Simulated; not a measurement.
## Al$_{16}$Ga$_{16}$As$_{31}$ (charge +2): single-point calculation (part 1 of 3)

Al$_{16}$Ga$_{16}$As$_{31}$ (defect cell, 63 atoms in the cell, total charge +2), computed with DFT PBE, scalar-relativistic, plane waves, PAW, spin-polarised.

The structure derives from a Materials Project entry.

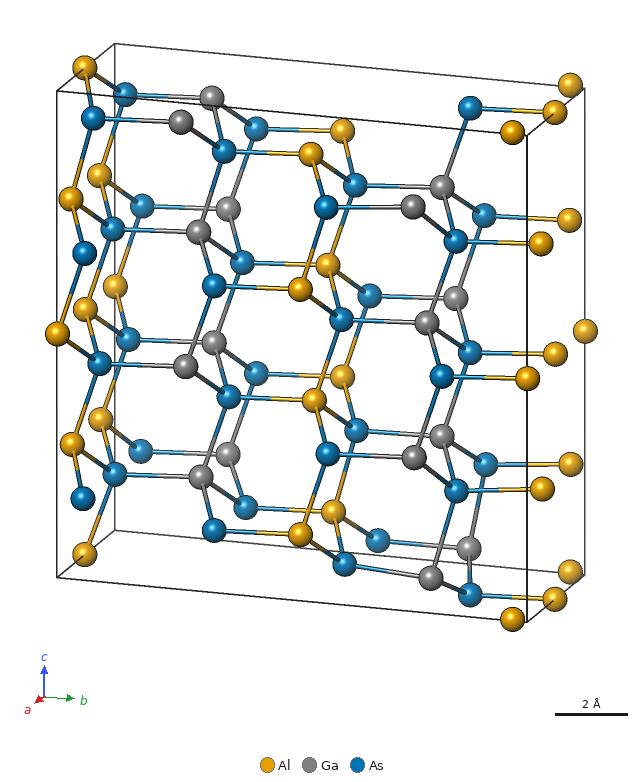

The input geometry (ball-and-stick view of the cell of the calculation, seen slightly off an axis). An atom can appear more than once, as a periodic image.

### Summary

| quantity | value |
| --- | --- |
| outcome | converged |
| electrons treated | 719 |
| free energy | −219705.0206 eV |
| Fermi energy | 6.846 eV |
| gap on the k-point mesh | none (metallic) |
| net moment of the cell | 0.50 μB |
| integrated absolute moment | 0.55 μB |
| largest force (length of the vector) | 0.394 eV/Å |
| hardware | 8 threads of Intel Xeon (Granite Rapids), 32 GiB of memory available, shared host |
| wall time | 2 min (CPU time 16 min) |
| peak memory | 9.2 GiB |

The cell is charged and computed with a neutralising background, so its energy and pressure depend on the cell and aren't those of a real crystal.

### The input
```yaml
crystal:
  lattice:
    - [-8.022645, 0.0, 1.0e-06]
    - [2.005661, 1.157969, -13.091757]
    - [1.0e-06, -13.895629, 1.0e-06]
  atoms:
    - { symbol: Al, position: [0.6213459259, 0.4941127132, 0.8781038535] }
    - { symbol: Al, position: [0.1254284298, 0.5004053663, 0.8781588221] }
    - { symbol: Al, position: [0.3740652275, 0.4998051405, 0.6267618719] }
    - { symbol: Al, position: [0.2476716916, -0.0016570918, 0.7525884307] }
    - { symbol: Al, position: [0.8735865264, 0.5023895084, 0.6261034161] }
    - { symbol: Al, position: [0.7504429621, -0.000510215, 0.7533585556] }
    - { symbol: Al, position: [0.1241730946, 0.5002273257, 0.3731656539] }
    - { symbol: Al, position: [0.0004514476, 0.0016065247, 0.5008669015] }
    - { symbol: Al, position: [0.6257240819, 0.5017652285, 0.3736195526] }
    - { symbol: Al, position: [0.5007167855, -0.0006074714, 0.5022236678] }
    - { symbol: Al, position: [0.8759276501, 0.5029852684, 0.1224877531] }
    - { symbol: Al, position: [0.7505238849, 0.0022322106, 0.2497644309] }
    - { symbol: Al, position: [0.3724877048, 0.5115291941, 0.1207606568] }
    - { symbol: Al, position: [0.2522755125, 0.0016094557, 0.2519857601] }
    - { symbol: Al, position: [0.5046708257, -0.0013181395, -0.000951921] }
    - { symbol: Al, position: [0.0048627952, -0.0298725632, 0.0038736162], spin: 0.2 }
    - { symbol: Ga, position: [0.8191084419, 0.2419070323, 0.9402723178] }
    - { symbol: Ga, position: [0.3089202709, 0.244982417, 0.9402082641] }
    - { symbol: Ga, position: [0.5615308829, 0.2478589703, 0.6897862014] }
    - { symbol: Ga, position: [0.4320113259, 0.7498947761, 0.8151676448] }
    - { symbol: Ga, position: [0.0622836558, 0.2494110023, 0.6886871856] }
    - { symbol: Ga, position: [0.924207264, 0.7485063429, 0.8229971407], spin: 0.2 }
    - { symbol: Ga, position: [0.3140861766, 0.2504136231, 0.4386549385] }
    - { symbol: Ga, position: [0.1835717025, 0.7483415364, 0.5626751625] }
    - { symbol: Ga, position: [0.8129786175, 0.251141649, 0.43847029] }
    - { symbol: Ga, position: [0.6876392903, 0.7490454728, 0.5615765227] }
    - { symbol: Ga, position: [0.0646009858, 0.2492289883, 0.1847678362] }
    - { symbol: Ga, position: [0.9384403588, 0.752660017, 0.3096964323] }
    - { symbol: Ga, position: [0.5611434291, 0.2526887638, 0.1870481325] }
    - { symbol: Ga, position: [0.4408424731, 0.7507838934, 0.3044250591] }
    - { symbol: Ga, position: [0.7234620177, 0.7617658743, 0.0418197111], spin: 0.2 }
    - { symbol: Ga, position: [0.1586045167, 0.7735172111, 0.0485486464], spin: 0.2 }
    - { symbol: As, position: [0.4532574251, 0.8125763279, 0.9859340029] }
    - { symbol: As, position: [0.6983017204, 0.8119950882, 0.7361965072] }
    - { symbol: As, position: [0.5801724348, 0.3046132618, 0.8629524111] }
    - { symbol: As, position: [0.1916948786, 0.8100099037, 0.7395463369] }
    - { symbol: As, position: [0.0796605254, 0.3116208185, 0.8609713816] }
    - { symbol: As, position: [0.4521338771, 0.8120283261, 0.4835204429] }
    - { symbol: As, position: [0.3288915855, 0.3126164988, 0.6107062495] }
    - { symbol: As, position: [0.9527450694, 0.8137281288, 0.4836974579] }
    - { symbol: As, position: [0.8275665997, 0.3140361317, 0.6115767756] }
    - { symbol: As, position: [0.202310391, 0.8148611836, 0.2294910595] }
    - { symbol: As, position: [0.0791997758, 0.311576918, 0.3583398188] }
    - { symbol: As, position: [0.7096487477, 0.8148111443, 0.2247223616] }
    - { symbol: As, position: [0.579170966, 0.3145724234, 0.3594238884] }
    - { symbol: As, position: [0.8299516967, 0.3139111734, 0.1091036966] }
    - { symbol: As, position: [0.3282585776, 0.3196622549, 0.1080494467] }
    - { symbol: As, position: [0.7800758658, 0.050793118, 0.9270638067] }
    - { symbol: As, position: [0.2603597821, 0.0548260954, 0.9253586067] }
    - { symbol: As, position: [0.5143904945, 0.0596372346, 0.6744510757] }
    - { symbol: As, position: [0.3905265317, 0.5601256692, 0.7982798036] }
    - { symbol: As, position: [0.0143962078, 0.0610712291, 0.6730318602] }
    - { symbol: As, position: [0.8867486761, 0.5594633888, 0.8010301156] }
    - { symbol: As, position: [0.2675842756, 0.0624574492, 0.4237604559] }
    - { symbol: As, position: [0.1393561111, 0.5601329134, 0.5465197123] }
    - { symbol: As, position: [0.7649444317, 0.0625034577, 0.4225672338] }
    - { symbol: As, position: [0.6383139445, 0.5614290679, 0.5464389445] }
    - { symbol: As, position: [0.0169461936, 0.0577921373, 0.1691064146] }
    - { symbol: As, position: [0.8908542644, 0.5634585551, 0.295383156] }
    - { symbol: As, position: [0.5155919056, 0.064304379, 0.1709886833] }
    - { symbol: As, position: [0.3902266391, 0.5629334029, 0.2947411602] }
    - { symbol: As, position: [0.6452818439, 0.5689877988, 0.0451466272] }
    - { symbol: As, position: [0.1350651467, 0.577065191, 0.0448536233] }
magnetization:
  spin_polarized: true
total_charge: 2
basis:
  ecutwfc: 420
  fft_grid_basis: typed
kpoints:
  mp_grid: { grid: [2, 1, 1] }
hamiltonian:
  xc: pbe
  pseudopotentials: { kind: paw }
scf:
  occupations: { method: gaussian, width: 0.05 }
output:
  forces: true
  stress: false
  eigenvalues: true
  bader: true
  write_density: true
  volumetric_format: npy
  populations: true
```

Launch command:
```bash
dft run input.yaml --threads 8 --pin off --max-ram 16384MiB --backend cpu --events-out ev --progress --plain --runs-dir out
```

### The program's output
```
Engine: dft, x86_64-unknown-linux-gnu
Pseudopotentials: kind: paw
Pseudopotential: Al, paw, valence charge 3, recommended cutoff 420 eV (normal), Al.paw
Pseudopotential: Ga, paw, valence charge 13, recommended cutoff 420 eV (normal), Ga.paw
Pseudopotential: As, paw, valence charge 15, recommended cutoff 420 eV (normal), As.paw
Functional definition: PBE
  parameter kappa = 0.804
  parameter beta = 0.06672455060314922
  exchange = pbe_x(kappa = kappa, mu = beta*pi^2/3)
  correlation = pbe_c(beta = beta)
Crystal: 63 atoms, lattice volume = 1459.465 Å³
Basis set: ecut = 420 eV, 28541 PW (Γ), exchange–correlation on 108×180×192 points (8 copies of the dense FFT grid, shifted against one another)
Bands: 432, of which v1, the nominal top of the filled ones, is band 360 counted from 1 (359 counted from 0)
Symmetry: 1 space group operations
Space group: P1 (ITA 1), of the structure as read, at distance tolerance 1.1e-4 Å
Magnetic group: BNS 1.1 (UNI 1), of the structure as read, at distance tolerance 1.1e-4 Å
k-points: 2
Non-local potential: Al, projectors of the file, l = 0: 2, l = 1: 2, l = 2: 1
Non-local potential: Ga, projectors of the file, l = 0: 2, l = 1: 2, l = 2: 3, l = 3: 1
Non-local potential: As, projectors of the file, l = 0: 2, l = 1: 2, l = 2: 3, l = 3: 1
PAW form: soft (Blöchl's): semilocal exchange-correlation on the pseudo side does not see the compensation charge
PAW one-centre angular grid: Al, 110 points (default); XC on 64 Gauss nodes
PAW one-centre angular grid: Ga, 590 points (default); XC on 64 Gauss nodes
PAW one-centre angular grid: As, 590 points (default); XC on 64 Gauss nodes
Initial density: superposition of atomic densities (chi_scale 0.1, normalization cell)
Starting moments: Σ|m| = 0.8 μB on 4 of 63 sites
Initial wavefunctions: pseudopotential atomic-orbital guess
Functional: x = pbe(κ = 0.804, μ = 0.2195149727645171), c = pbe(β = 0.06672455060314922)
SCF iter   1: F=—  HF=-219712.593326 eV  |F-HF|=—  |Δ(HF+E_count)|=         —  Δρ=2.04e-2 (↑1.97e-2 ↓2.04e-2)  dr2=3.12e1  dr2_m=2.43e-1  M=0.027 μB ∫|m|=0.110 μB  β_m=0.30  ethr=3.10e-3  ⟨swp⟩=6.0  Hψ=6402  notcnv=0  defer=10
preconditioner: auto → Kerker (q_TF=auto, 2.425 Å⁻¹)  [metal: Δε(μ)=0.040 eV  Ē_g=12.238 eV  σ=0.050 eV  W_gap=0.43  n_scr=348 (ndim 8)  ℏωp=19.7 eV  f_vac=0.000  D(μ)=20.89/eV (n_scr^D=100)]
spin=Collinear: Kerker preconditioning applied to the charge; magnetization (m = ρ↑ − ρ↓) channel mixes plain (no charge-response kernel on spin).
SCF iter   2: F=—  HF=-219709.420060 eV  |F-HF|=—  |Δ(HF+E_count)|=    3.17e0  Δρ=1.57e-2 (↑1.52e-2 ↓1.57e-2)  dr2=1.90e1  dr2_m=1.21e-1  M=0.022 μB ∫|m|=0.089 μB  β_m=0.30  ethr=3.10e-3  ⟨swp⟩=1.2  Hψ=1989  notcnv=0  defer=102
SCF iter   3: F=—  HF=-219704.970144 eV  |F-HF|=—  |Δ(HF+E_count)|=    4.45e0  Δρ=4.52e-3 (↑4.52e-3 ↓3.94e-3)  dr2=1.04e0  dr2_m=6.01e-2  M=0.065 μB ∫|m|=0.096 μB  β_m=0.30  ethr=2.64e-3  ⟨swp⟩=4.0  Hψ=2016  notcnv=0  defer=161
SCF iter   4: F=—  HF=-219704.843188 eV  |F-HF|=—  |Δ(HF+E_count)|=   1.27e-1  Δρ=3.54e-3 (↑3.54e-3 ↓3.02e-3)  dr2=6.15e-1  dr2_m=3.01e-2  M=0.082 μB ∫|m|=0.102 μB  β_m=0.30  ethr=1.45e-4  ⟨swp⟩=2.5  Hψ=3007  notcnv=0  defer=266
SCF iter   5: F=—  HF=-219704.996234 eV  |F-HF|=—  |Δ(HF+E_count)|=   1.53e-1  Δρ=1.69e-3 (↑1.69e-3 ↓1.54e-3)  dr2=9.31e-2  dr2_m=1.50e-2  M=0.083 μB ∫|m|=0.099 μB  β_m=0.30  ethr=8.55e-5  ⟨swp⟩=2.0  Hψ=2924  notcnv=0  defer=266
SCF iter   6: F=—  HF=-219704.999418 eV  |F-HF|=—  |Δ(HF+E_count)|=   3.18e-3  Δρ=1.22e-3 (↑8.91e-4 ↓1.22e-3)  dr2=4.03e-2  dr2_m=7.49e-3  M=0.084 μB ∫|m|=0.096 μB  β_m=0.30  ethr=1.30e-5  ⟨swp⟩=2.0  Hψ=2893  notcnv=0  defer=266
Mixer restart at iter 6: flushing history
spin-set hold released at iteration 6 (site moments contracting): the magnetisation degrees of freedom join the quasi-Newton model from the next iteration; the mixer history was flushed
SCF iter   7: F=—  HF=-219705.001192 eV  |F-HF|=—  |Δ(HF+E_count)|=   1.77e-3  Δρ=8.91e-4 (↑6.70e-4 ↓8.91e-4)  dr2=2.23e-2  dr2_m=3.76e-3  M=0.087 μB ∫|m|=0.098 μB  β_m=0.61  ethr=5.61e-6  ⟨swp⟩=1.0  Hψ=1462  notcnv=0  defer=266
SCF iter   8: F=—  HF=-219705.013544 eV  |F-HF|=—  |Δ(HF+E_count)|=   1.24e-2  Δρ=2.39e-4 (↑2.36e-4 ↓2.39e-4)  dr2=5.59e-3  dr2_m=8.45e-5  M=0.101 μB ∫|m|=0.109 μB  β_m=0.71  ethr=3.10e-6  ⟨swp⟩=2.0  Hψ=2093  notcnv=0  defer=266
SCF iter   9: F=—  HF=-219705.018136 eV  |F-HF|=—  |Δ(HF+E_count)|=   4.59e-3  Δρ=1.14e-4 (↑1.14e-4 ↓9.76e-5)  dr2=1.75e-3  dr2_m=2.59e-5  M=0.123 μB ∫|m|=0.134 μB  β_m=0.85  ethr=7.78e-7  ⟨swp⟩=2.0  Hψ=2255  notcnv=0  defer=266
SCF iter  10: F=—  HF=-219705.019475 eV  |F-HF|=—  |Δ(HF+E_count)|=   1.34e-3  Δρ=7.85e-5 (↑7.63e-5 ↓7.85e-5)  dr2=3.91e-4  dr2_m=2.45e-5  M=0.166 μB ∫|m|=0.181 μB  β_m=0.71  ethr=2.44e-7  ⟨swp⟩=2.0  Hψ=2282  notcnv=0  defer=266
SCF iter  11: F=—  HF=-219705.019442 eV  |F-HF|=—  |Δ(HF+E_count)|=   3.21e-5  Δρ=5.46e-5 (↑5.46e-5 ↓5.23e-5)  dr2=1.07e-4  dr2_m=3.20e-5  M=0.194 μB ∫|m|=0.212 μB  β_m=0.86  ethr=5.44e-8  ⟨swp⟩=2.0  Hψ=2767  notcnv=0  defer=266
SCF iter  12: F=—  HF=-219705.019640 eV  |F-HF|=—  |Δ(HF+E_count)|=   1.98e-4  Δρ=6.10e-5 (↑5.50e-5 ↓6.10e-5)  dr2=2.67e-5  dr2_m=4.33e-5  M=0.244 μB ∫|m|=0.267 μB  β_m=0.93  ethr=1.49e-8  ⟨swp⟩=2.5  Hψ=3086  notcnv=0  defer=266
SCF iter  13: F=—  HF=-219705.019890 eV  |F-HF|=—  |Δ(HF+E_count)|=   2.49e-4  Δρ=6.42e-5 (↑5.96e-5 ↓6.42e-5)  dr2=8.76e-6  dr2_m=5.01e-5  M=0.324 μB ∫|m|=0.356 μB  β_m=0.96  ethr=3.71e-9  ⟨swp⟩=3.0  Hψ=3490  notcnv=0  defer=266
SCF iter  14: F=—  HF=-219705.020079 eV  |F-HF|=—  |Δ(HF+E_count)|=   1.90e-4  Δρ=6.11e-5 (↑5.75e-5 ↓6.11e-5)  dr2=1.13e-5  dr2_m=4.64e-5  M=0.359 μB ∫|m|=0.395 μB  β_m=0.98  ethr=1.22e-9  ⟨swp⟩=3.0  Hψ=3288  notcnv=0  defer=266
SCF iter  15: F=—  HF=-219705.020382 eV  |F-HF|=—  |Δ(HF+E_count)|=   3.02e-4  Δρ=4.88e-5 (↑4.48e-5 ↓4.88e-5)  dr2=1.32e-5  dr2_m=2.89e-5  M=0.416 μB ∫|m|=0.460 μB  β_m=0.18  ethr=1.22e-9  ⟨swp⟩=3.5  Hψ=3652  notcnv=0  defer=266
SCF iter  16: F=—  HF=-219705.020505 eV  |F-HF|=—  |Δ(HF+E_count)|=   1.23e-4  Δρ=3.88e-5 (↑3.43e-5 ↓3.88e-5)  dr2=9.15e-6  dr2_m=1.72e-5  M=0.443 μB ∫|m|=0.492 μB  β_m=0.36  ethr=1.22e-9  ⟨swp⟩=3.0  Hψ=3048  notcnv=0  defer=266
SCF iter  17: F=—  HF=-219705.020624 eV  |F-HF|=—  |Δ(HF+E_count)|=   1.19e-4  Δρ=1.77e-5 (↑1.77e-5 ↓1.51e-5)  dr2=8.87e-6  dr2_m=3.03e-6  M=0.511 μB ∫|m|=0.573 μB  β_m=0.63  ethr=1.22e-9  ⟨swp⟩=3.8  Hψ=3774  notcnv=0  defer=266
SCF iter  18: F=—  HF=-219705.020581 eV  |F-HF|=—  |Δ(HF+E_count)|=   4.36e-5  Δρ=2.50e-5 (↑2.50e-5 ↓2.49e-5)  dr2=1.74e-6  dr2_m=8.28e-6  M=0.464 μB ∫|m|=0.518 μB  β_m=0.57  ethr=1.22e-9  ⟨swp⟩=3.5  Hψ=3763  notcnv=0  defer=266
SCF iter  19: F=—  HF=-219705.020636 eV  |F-HF|=—  |Δ(HF+E_count)|=   5.57e-5  Δρ=4.27e-6 (↑3.71e-6 ↓4.27e-6)  dr2=1.22e-6  dr2_m=1.83e-7  M=0.494 μB ∫|m|=0.553 μB  β_m=0.67  ethr=2.42e-10  ⟨swp⟩=3.5  Hψ=3773  notcnv=0  defer=266
SCF iter  20: F=—  HF=-219705.020636 eV  |F-HF|=—  |Δ(HF+E_count)|=   9.46e-8  Δρ=4.22e-6 (↑4.22e-6 ↓4.02e-6)  dr2=4.92e-7  dr2_m=2.18e-7  M=0.503 μB ∫|m|=0.563 μB  β_m=0.57  ethr=1.70e-10  ⟨swp⟩=3.0  Hψ=3147  notcnv=0  defer=266
SCF iter  21: F=—  HF=-219705.020636 eV  |F-HF|=—  |Δ(HF+E_count)|=   9.81e-8  Δρ=3.81e-6 (↑3.81e-6 ↓3.74e-6)  dr2=1.38e-7  dr2_m=1.88e-7  M=0.503 μB ∫|m|=0.563 μB  β_m=0.55  ethr=6.84e-11  ⟨swp⟩=2.0  Hψ=2665  notcnv=0  defer=266
SCF iter  22: F=—  HF=-219705.020637 eV  |F-HF|=—  |Δ(HF+E_count)|=   1.03e-6  Δρ=6.44e-7 (↑6.43e-7 ↓6.44e-7)  dr2=3.28e-8  dr2_m=4.34e-9  M=0.498 μB ∫|m|=0.558 μB  β_m=0.72  ethr=1.39e-11  ⟨swp⟩=13.0  Hψ=10072  notcnv=0
SCF iter  23: F=—  HF=-219705.020637 eV  |F-HF|=—  |Δ(HF+E_count)|=   1.37e-9  Δρ=6.06e-7 (↑6.06e-7 ↓5.60e-7)  dr2=7.51e-9  dr2_m=4.28e-9  M=0.500 μB ∫|m|=0.559 μB  β_m=0.74  ethr=4.57e-12  ⟨swp⟩=4.0  Hψ=4609  notcnv=0
SCF iter  24: F=-219705.020637 eV  HF=-219705.020637 eV  |F-HF|=1.46e-9  |Δ(HF+E_count)|=   2.17e-8  Δρ=1.92e-7 (↑1.92e-7 ↓1.91e-7)  dr2=2.78e-9  dr2_m=4.09e-10  M=0.499 μB ∫|m|=0.559 μB  ethr=1.04e-12  ⟨swp⟩=3.0  Hψ=4523  notcnv=0
SCF 1 converged in 24 iterations: F = -219705.020637 eV  dr2 = 2.78e-9
  greatest PAW one-centre occupation: 0.999 electrons in one spin orbital (limit 2), on the As atom at site 32 (counted from 0), in its partial waves of l = 2
```
